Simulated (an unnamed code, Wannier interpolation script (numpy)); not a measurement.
# Strain and the Hall conductivities of HfS

How sensitive is the Hall response of HfS to the lattice?

Program: the unnamed code. Level of theory: PBE, plane waves, spinors with spin–orbit coupling; Wannier interpolation. Results are calculated unless marked as measured.

## Step 1: The starting structure

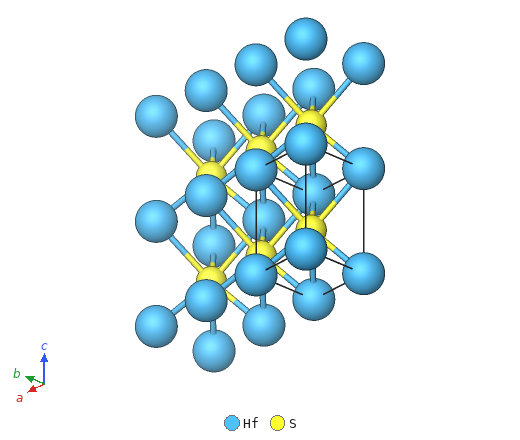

Start, viewed from a free direction; hafnium blue, sulfur yellow. 3×1×2 cells are drawn. Bonds to atoms that aren't drawn are left out. Some periodic images of atoms are drawn too.

The cell is taken from the Materials Project. The cell comes from a database of computed structures and need not be a phase that has been made.

## Step 2: SCF on spinors, the unnamed code

A spin Hall current needs spin–orbit coupling here, so the states are spinors from the start. The run fixes the density and the energy scale for the windows of the Wannier step. A path through the zone is solved too, as a test for the model.

input.yaml

```yaml
crystal:
  lattice:
    - [3.3851959966, 0.0, 0.0]
    - [-1.6925979983, 2.9316657298, 0.0]
    - [0.0, 0.0, 3.42923596]
  atoms:
    - { symbol: Hf, position: [0.0, 0.0, 0.0] }
    - { symbol: S, position: [0.66666667, 0.33333333, 0.5] }
kpoints:
  mp_grid: { grid: [7, 7, 6] }
  band_path:
    path:
      - [0.0, 0.0, 0.0]
      - [0.5, 0.0, 0.0]
      - [0.3333333333, 0.3333333333, 0.0]
      - [0.0, 0.0, 0.0]
      - [0.0, 0.0, 0.5]
      - [0.5, 0.0, 0.5]
    npoints: 15
scf:
  occupations: { method: fermi_dirac, width: 0.05 }
  n_extra_bands: 12
  max_iter: 120
hamiltonian:
  xc: pbe
magnetization:
  noncollinear: true
  spin_orbit: true
output:
  write_bands: true
  eigenvalues: true
checkpoint:
  write: ck
```

Launch:

```
dft run input.yaml --threads 4 --pin off --max-ram 9216MiB --backend cpu --events-out ev --progress --plain --runs-dir out
```

Numbers of over 12 decimals in the logs are rounded to 6 here.

What it wrote:

```text
scf.n_extra_bands = 12 over 32 filled bands (N_el = 32.0): the run solves 44 bands
Engine: dft, x86_64-unknown-linux-gnu
Pseudopotentials: kind: paw_fr
Pseudopotential: Hf, paw_fr, valence charge 26, recommended cutoff 420 eV (normal), Hf.paw#standard-fr
Pseudopotential: S, paw_fr, valence charge 6, recommended cutoff 420 eV (normal), S.paw#standard-fr
Functional definition: PBE
[...]
k-point 0: bands = [... 28 lower, 14.8568, 14.8568, 15.5225, 15.5225, 20.2158, 20.2158, 21.1193, 21.1193, ... 8 higher]
  k-point 1: bands = [... 28 lower, 14.7221, 14.7651, 17.2711, 17.2711, 19.4622, 19.6612, 19.6612, 19.8004, ... 8 higher]
  k-point 2: bands = [... 28 lower, 14.9671, 15.0297, 18.4858, 18.7727, 18.7991, 18.7991, 19.4399, 19.4399, ... 8 higher]
  k-point 31: bands = [... 28 lower, 13.5115, 13.5203, 17.8756, 18.0420, 21.7218, 21.7617, 22.0986, 22.4417, ... 8 higher]
[key lines of the parts left out:]
SCF converged after 7 iterations
Magnetization: |M| = 0.0000 μB,  M = (+0.0000, +0.0000, +0.0000) μB
Free energy (F): -16645.045226 eV
Fermi energy:    18.763894 eV
```

Run time: 3.3 s. Hardware: 4 threads of AMD EPYC 9R14 (Zen 4), shared host; peak memory 0.58 GiB; 12 s of CPU time.

This step gave:

```yaml
fermi_energy: 18.76 eV
```

The run, held to time reversal, converged; its Fermi energy lies at 18.76 eV on this program's zero.

## Step 3: Wannier functions

Hall sums need up to millions of k-points, far too many to solve directly. Wannier functions carry the Hamiltonian from a coarse mesh to any point. States in the frozen window are kept exactly on the mesh, and the wide outer window gives the s and p orbitals states to project on.

Trial orbitals: Hf 6s, Hf 5d and S 3p (18 spinor functions). The windows are counted from the Fermi energy of the run before: outer to 13.7 eV above it, frozen to 2.5 eV.

input.yaml, the sections that differ from step 2:

```yaml
kpoints:
  mp_grid: { grid: [7, 7, 6] }
checkpoint:
  read: ck
output:
  wannier:
    kmesh: [5, 5, 4]
    projections:
      - { species: Hf, l: s, shell: 6 }
      - { species: Hf, l: d, shell: 5 }
      - { species: S, l: p, shell: 3 }
    seedname: w
    disentanglement: { window: [9.66, 32.47], frozen_window: [9.66, 21.32] }
# crystal, scf, hamiltonian, magnetization: as in step 2
```

What it wrote:

```text
[...]
Crystal: 2 atoms, lattice volume = 34.033 Å³
Basis set: ecut = 420 eV, 671 PW (Γ)
Bands: 44, of which v1, the nominal top of the filled ones, is band 32 counted from 1 (31 counted from 0)
Symmetry: 12 space group operations + 12 with time reversal
[...]
k-points: 32 of 294 (time reversal used)
Projection manifold: j_resolved (fully-relativistic pseudo-atomic orbitals)
[...]
k-point 0: bands = [... 28 lower, 14.8568, 14.8568, 15.5225, 15.5225, 20.2158, 20.2158, 21.1194, 21.1194, ... 8 higher]
  k-point 1: bands = [... 28 lower, 14.7220, 14.7651, 17.2711, 17.2711, 19.4623, 19.6613, 19.6613, 19.8005, ... 8 higher]
  k-point 2: bands = [... 28 lower, 14.9670, 15.0297, 18.4859, 18.7727, 18.7991, 18.7991, 19.4400, 19.4400, ... 8 higher]
  k-point 31: bands = [... 28 lower, 13.5115, 13.5202, 17.8756, 18.0421, 21.7218, 21.7617, 22.0986, 22.4418, ... 8 higher]
[key lines of the parts left out:]
SCF converged after 2 iterations
Magnetization: |M| = 0.0000 μB,  M = (+0.0000, +0.0000, +0.0000) μB
Free energy (F): -16645.045226 eV
Fermi energy:    18.763950 eV
```

Elapsed: 4.8 s, on 4 threads; peak memory 0.59 GiB; 14 s of CPU time.

The run wrote the overlaps, projections and energies for the next step.

## Step 4: Berry-phase sums

Now the model is summed over the zone. Several meshes show the convergence; the finer ones use the symmetry of the state to skip equivalent points.

A script picks the subspace from the projections, lowers the spread by a short descent, and takes spin and orbital operators from the orthonormalised projections. Pairs of states closer than 0.02 eV are damped in the spin and orbital sums (the key broadening serves the optics alone). Meshes are rounded to multiples of the Wannier mesh, and the results are averaged over the point group, which imposes its zeros and equalities. The tops of the windows are set anew from the energies on the Wannier mesh. 

berry.in

```
seed = w
model = projections
fermi_energy = 18.76389
temperature = 100
threads = 4
electrons = 8
meshes = 35 35 28  75 75 60  110 110 88
reduce_mesh = true
outer_window = 9.66 32.35
frozen_window = 9.66 21.58
subspace_iterations = 15
spread_steps = 150
start = atomic
broadening = 0.2
plane = -0.5 -0.5 -0.0  1 0 0  0 1 0
plane_points = 61
node_window = 0.2
node_mesh = 14
bands_file = bands.tsv
path = 0 0 0  0.5 -0 0  0.33333333 0.33333333 0  0 0 0  0 0 0.5  0.5 -0 0.5
check_window = 1.5
```

Launch:

```
python berry.py berry.in
```

What it wrote:

```text
Wannier interpolation of Berry-phase quantities

 bands 54, functions 18, k-points 100 (5 5 4), neighbours 8
 states in the outer window: 26 to 28; frozen: 8 to 16
 subspace: Omega_I = 34.3015 A^2 after 15 iterations; least singular value of the projections 3.24e-01; spread descent 101 steps; share on the trial orbitals 0.9732
 total spread 39.4690 A^2
   n      centre (A)                     spread (A^2)
   1    0.0000    0.0072    0.0000     3.8521
   2    0.0000    0.0072    0.0000     3.8521
   3    0.0000   -0.0034    0.0000     2.1619
   4    0.0000   -0.0034    0.0000     2.1619
   5    0.0000   -0.0559    0.0000     2.1476
   6    0.0000   -0.0559    0.0000     2.1476
[...]
sums are averaged over 24 operations of the point group (12 with time reversal)
 Fermi level of the model for 8 electrons at 100 K: 18.6688 eV (-95 meV from the typed one)

 bands on the path within 1.5 eV of the Fermi level: miss against the run's own, r.m.s. 67.1 meV, largest 312 meV (430 levels)
 model ready after 5 s

 anomalous Hall conductivity at the Fermi level (S/cm)
   mesh            T = 0: yz          zx          xy    |  T: yz          zx          xy       seconds   points summed
   35   35   28          0.0         0.0         0.0  |         0.0         0.0         0.0       3.4     34300
   75   75   60          0.0         0.0         0.0  |         0.0         0.0         0.0       2.1     21600
  110  110   88          0.0         0.0         0.0  |         0.0         0.0         0.0       6.0     62400
 mesh 35 35 28: spin Hall z:xy x:yz y:zx    -426.8    -105.6    -142.7; orbital    2175.0     981.1    1165.1; Nernst   0.000   0.000   0.000
 mesh 75 75 60: spin Hall z:xy x:yz y:zx    -424.8    -176.4    -120.1; orbital    2188.6     853.4    1151.4; Nernst   0.000   0.000   0.000
 mesh 110 110 88: spin Hall z:xy x:yz y:zx    -420.7    -130.6    -135.1; orbital    2191.7     923.1    1152.2; Nernst   0.000   0.000   0.000
 largest part removed by the averaging on the shifted mesh 35 35 28 (noise of model and mesh): ahc 9, shc 17, ohc 51

 at the Fermi level, T = 100 K: states below 8.000, density of states 0.098 /eV a cell
[...]
plasma energies xx yy zz (eV):    0.489    0.489    1.076
[...]
spin Hall conductivity ((hbar/e) S/cm); rows current, columns field
   x         0.0        0.0        0.0
             0.0        0.0     -130.6
             0.0      135.1        0.0
   y         0.0        0.0      130.6
             0.0        0.0        0.0
          -135.1        0.0        0.0
   z         0.0     -420.7        0.0
           420.7        0.0        0.0
             0.0        0.0        0.0
 orbital (atom-centred) Hall conductivity ((hbar/e) S/cm); rows current, columns field
   x         0.0        0.0        0.0
             0.0        0.0      923.1
             0.0    -1152.2        0.0
   y         0.0        0.0     -923.1
             0.0        0.0        0.0
          1152.2        0.0        0.0
   z         0.0     2191.7        0.0
         -2191.7        0.0        0.0
             0.0        0.0        0.0
[...]
curvature map on 61 x 61 points: largest |Omega| x y z (A^2)        0.0        0.0       95.2

 touching points of neighbouring bands within 0.2 eV: 7 found (0 s; the search isn't exhaustive)
    k (fractional)              lower band  E-EF (eV)  Chern number
   0.0000   0.0087   0.5000        9       0.138 line or unresolved
   0.0000  -0.0001   0.3135        8       0.102 line or unresolved
   0.0000  -0.0001  -0.3134        8       0.102 line or unresolved
  -0.2712  -0.4007   0.0000        8       0.052 line or unresolved
  -0.4045  -0.2725   0.0000        8       0.056 line or unresolved
   0.3146   0.2967   0.0000        8       0.086 line or unresolved
   0.3454   0.3675   0.0000        8       0.067 line or unresolved

 done after 17 s
```

Run time: 18 s. Hardware: 4 threads; peak memory 0.23 GiB.

The model misses the run's bands near the Fermi energy by more than 50 meV r.m.s. or 400 meV, so its sums are not taken as properties.

Read from the output:

- least singular value of the projections: 0.3244
- miss along the path near the Fermi energy, r.m.s.: 0.06708 eV
- miss along the path near the Fermi energy, largest: 0.3122 eV

## Step 5: SCF on spinors, the unnamed code

The cell is changed (volume strain +0.030, counted from the unstrained cell), and the chain is run anew.

The cell differs from the one that the last finished run ended in (a 3.385 → 3.419 Å, b 3.385 → 3.419 Å, c 3.429 → 3.463 Å).

input.yaml, the sections that differ from step 3:

```yaml
crystal:
  lattice:
    - [3.41871497, 0.0, 0.0]
    - [-1.70935748, 2.96069401, 0.0]
    - [0.0, 0.0, 3.463191]
  atoms:
    - { symbol: Hf, position: [0.0, 0.0, 0.0] }
    - { symbol: S, position: [0.66666667, 0.33333333, 0.5] }
kpoints:
  mp_grid: { grid: [7, 7, 6] }
  band_path:
    path:
      - [0.0, 0.0, 0.0]
      - [0.5000000003, 5.0e-10, 0.0]
      - [0.3333333336, 0.3333333336, 0.0]
      - [0.0, 0.0, 0.0]
      - [0.0, 0.0, 0.5]
      - [0.5000000003, 5.0e-10, 0.5]
    npoints: 15
output:
  write_bands: true
  eigenvalues: true
checkpoint:
  write: ck
# scf, hamiltonian, magnetization: as in step 3
```

Launch:

```
dft run input.yaml --threads 4 --pin off --max-ram 9216MiB --backend cpu --events-out ev --progress --plain --runs-dir out
```

What it wrote:

```text
[...]
Crystal: 2 atoms, lattice volume = 35.054 Å³
Basis set: ecut = 420 eV, 671 PW (Γ)
Bands: 44, of which v1, the nominal top of the filled ones, is band 32 counted from 1 (31 counted from 0)
Symmetry: 12 space group operations + 12 with time reversal
[...]
k-points: 32 of 294 (time reversal used)
Projection manifold: j_resolved (fully-relativistic pseudo-atomic orbitals)
[...]
k-point 0: bands = [... 28 lower, 14.2671, 14.2671, 15.0341, 15.0341, 19.4113, 19.4113, 20.4435, 20.4435, ... 8 higher]
  k-point 1: bands = [... 28 lower, 14.1750, 14.2184, 16.7167, 16.7167, 18.8495, 19.0552, 19.0552, 19.1898, ... 8 higher]
  k-point 2: bands = [... 28 lower, 14.4100, 14.4711, 17.9139, 18.1997, 18.2281, 18.2281, 18.8158, 18.8158, ... 8 higher]
  k-point 31: bands = [... 28 lower, 12.9542, 12.9583, 17.2947, 17.4497, 20.9967, 21.0320, 21.3239, 21.6656, ... 8 higher]
[key lines of the parts left out:]
SCF converged after 7 iterations
Magnetization: |M| = 0.0000 μB,  M = (+0.0000, +0.0000, +0.0000) μB
Free energy (F): -16645.043353 eV
Fermi energy:    18.183904 eV
```

Wall time 3.4 s (4 threads); peak memory 0.58 GiB; 12 s of CPU time.

Read from the output:

```yaml
fermi_energy: 18.18 eV
```

The run, held to time reversal, converged; its Fermi energy lies at 18.18 eV on this program's zero.

## Step 6: Overlaps and projections

The Wannier step is made anew for this run.

Trial orbitals: Hf 6s, Hf 5d and S 3p (18 spinor functions). The windows are counted from the Fermi energy of the run before: outer to 13.3 eV above it, frozen to 2.4 eV.

input.yaml, the sections that differ from step 5:

```yaml
kpoints:
  mp_grid: { grid: [7, 7, 6] }
checkpoint:
  read: ck
output:
  wannier:
    kmesh: [5, 5, 4]
    projections:
      - { species: Hf, l: s, shell: 6 }
      - { species: Hf, l: d, shell: 5 }
      - { species: S, l: p, shell: 3 }
    seedname: w
    disentanglement: { window: [9.21, 31.52], frozen_window: [9.21, 20.62] }
# crystal, scf, hamiltonian, magnetization: as in step 5
```

What it wrote:

```text
[...]
Crystal: 2 atoms, lattice volume = 35.054 Å³
Basis set: ecut = 420 eV, 671 PW (Γ)
Bands: 44, of which v1, the nominal top of the filled ones, is band 32 counted from 1 (31 counted from 0)
Symmetry: 12 space group operations + 12 with time reversal
[...]
k-points: 32 of 294 (time reversal used)
Projection manifold: j_resolved (fully-relativistic pseudo-atomic orbitals)
[...]
k-point 0: bands = [... 28 lower, 14.2670, 14.2670, 15.0342, 15.0342, 19.4113, 19.4113, 20.4436, 20.4436, ... 8 higher]
  k-point 1: bands = [... 28 lower, 14.1749, 14.2183, 16.7167, 16.7167, 18.8495, 19.0553, 19.0553, 19.1899, ... 8 higher]
  k-point 2: bands = [... 28 lower, 14.4099, 14.4710, 17.9139, 18.1998, 18.2282, 18.2282, 18.8158, 18.8158, ... 8 higher]
  k-point 31: bands = [... 28 lower, 12.9542, 12.9582, 17.2948, 17.4498, 20.9967, 21.0320, 21.3240, 21.6657, ... 8 higher]
[key lines of the parts left out:]
SCF converged after 2 iterations
Magnetization: |M| = 0.0000 μB,  M = (+0.0000, +0.0000, +0.0000) μB
Free energy (F): -16645.043353 eV
Fermi energy:    18.183965 eV
```

Wall time 4.8 s (4 threads); peak memory 0.6 GiB.

The run wrote the overlaps, projections and energies for the next step.

## Step 7: Interpolation on dense meshes

The script again builds its own model from the overlaps and sums it.

berry.in

```
seed = w
model = projections
fermi_energy = 18.18390
temperature = 100
threads = 4
electrons = 8
meshes = 35 35 28  70 70 56  110 110 88
reduce_mesh = true
outer_window = 9.21 29.94
frozen_window = 9.21 20.88
subspace_iterations = 15
spread_steps = 150
start = atomic
broadening = 0.1
plane = -0.5 -0.5 -0.0  1 0 0  0 1 0
plane_points = 61
node_window = 0.2
node_mesh = 14
bands_file = bands.tsv
path = 0 0 0  0.5 5e-10 0  0.33333333 0.33333333 0  0 0 0  0 0 0.5  0.5 5e-10 0.5
check_window = 1.5
```

Launch:

```
python berry.py berry.in
```

What it wrote:

```text
Wannier interpolation of Berry-phase quantities

 bands 52, functions 18, k-points 100 (5 5 4), neighbours 8
 states in the outer window: 22 to 26; frozen: 8 to 16
 subspace: Omega_I = 35.2949 A^2 after 15 iterations; least singular value of the projections 3.27e-01; spread descent 117 steps; share on the trial orbitals 0.9778
 total spread 40.4800 A^2
   n      centre (A)                     spread (A^2)
   1    0.0000    0.0152    0.0000     4.0687
   2    0.0000    0.0153    0.0000     4.0688
   3    0.0000   -0.0045    0.0000     2.2255
   4    0.0000   -0.0045    0.0000     2.2255
   5    0.0000   -0.0488    0.0000     2.1570
   6    0.0000   -0.0488    0.0000     2.1570
[...]
sums are averaged over 24 operations of the point group (12 with time reversal)
 Fermi level of the model for 8 electrons at 100 K: 18.1025 eV (-81 meV from the typed one)

 bands on the path within 1.5 eV of the Fermi level: miss against the run's own, r.m.s. 50.3 meV, largest 211 meV (488 levels)
 model ready after 5 s

 anomalous Hall conductivity at the Fermi level (S/cm)
   mesh            T = 0: yz          zx          xy    |  T: yz          zx          xy       seconds   points summed
   35   35   28          0.0         0.0         0.0  |         0.0         0.0         0.0       3.3     34300
   70   70   56          0.0         0.0         0.0  |         0.0         0.0         0.0       1.9     19200
  110  110   88          0.0         0.0         0.0  |         0.0         0.0         0.0       5.8     62400
 mesh 35 35 28: spin Hall z:xy x:yz y:zx    -426.8    -112.4    -144.4; orbital    2117.9     913.5    1145.5; Nernst   0.000   0.000   0.000
 mesh 70 70 56: spin Hall z:xy x:yz y:zx    -433.0    -122.4    -110.7; orbital    2117.0     922.1    1138.7; Nernst   0.000   0.000   0.000
 mesh 110 110 88: spin Hall z:xy x:yz y:zx    -429.1    -100.9    -118.7; orbital    2121.2     949.6    1139.3; Nernst   0.000   0.000   0.000
 largest part removed by the averaging on the shifted mesh 35 35 28 (noise of model and mesh): ahc 2, shc 7, ohc 20

 at the Fermi level, T = 100 K: states below 8.000, density of states 0.094 /eV a cell
[...]
plasma energies xx yy zz (eV):    0.409    0.409    1.021
[...]
spin Hall conductivity ((hbar/e) S/cm); rows current, columns field
   x         0.0        0.0        0.0
             0.0        0.0     -100.9
             0.0      118.7        0.0
   y         0.0        0.0      100.9
             0.0        0.0        0.0
          -118.7        0.0        0.0
   z         0.0     -429.1        0.0
           429.1        0.0        0.0
             0.0        0.0        0.0
 orbital (atom-centred) Hall conductivity ((hbar/e) S/cm); rows current, columns field
   x         0.0        0.0        0.0
             0.0        0.0      949.6
             0.0    -1139.3        0.0
   y         0.0        0.0     -949.6
             0.0        0.0        0.0
          1139.3        0.0        0.0
   z         0.0     2121.2        0.0
         -2121.2        0.0        0.0
             0.0        0.0        0.0
[...]
curvature map on 61 x 61 points: largest |Omega| x y z (A^2)        0.0        0.0      109.0

 touching points of neighbouring bands within 0.2 eV: 7 found (0 s; the search isn't exhaustive)
    k (fractional)              lower band  E-EF (eV)  Chern number
   0.0000   0.0143   0.4537        9       0.090 line or unresolved
   0.0000   0.0016  -0.5000        9       0.135 line or unresolved
  -0.0017   0.0023   0.3216        8       0.081 line or unresolved
  -0.0010   0.0005  -0.2820        8       0.021 line or unresolved
  -0.2755  -0.4070   0.0000        8       0.056 line or unresolved
  -0.4047  -0.2753   0.0000        8       0.051 line or unresolved
   0.3027   0.3189   0.0000        8       0.073 line or unresolved

 done after 17 s
```

The job ended after 17 s (4 threads; peak memory 0.22 GiB; 53 s of CPU time).

The model misses the run's bands near the Fermi energy by more than 50 meV r.m.s. or 400 meV, so its sums are not taken as properties.

Read from the output:

```yaml
least_singular_value_of_the_projections: 0.3268
miss_along_the_path_near_the_fermi_energy_r_m_s: 0.05029 eV
miss_along_the_path_near_the_fermi_energy_largest: 0.2113 eV
```

(Continued in part 2 of 2.)

[Logs and program files are shortened in this print: banners, set-up blocks, solver, clock and traceback lines can be left out without a mark of their own.]

[Logs are printed without paths, hosts, clocks, repeated set-up lines and the standing remarks that a program may print on its own settings, such as how far it seeks lower states.]

[Hosts, paths, dates, database ids (printed as entryN), source tags and the programs' standing remarks are cut or masked in the printed files.]

[Where a cell is said to come from a database of computed structures, the database is the Materials Project.]

[Lattice constants of own cells that a recipe calls measured were typed without a cited source.]
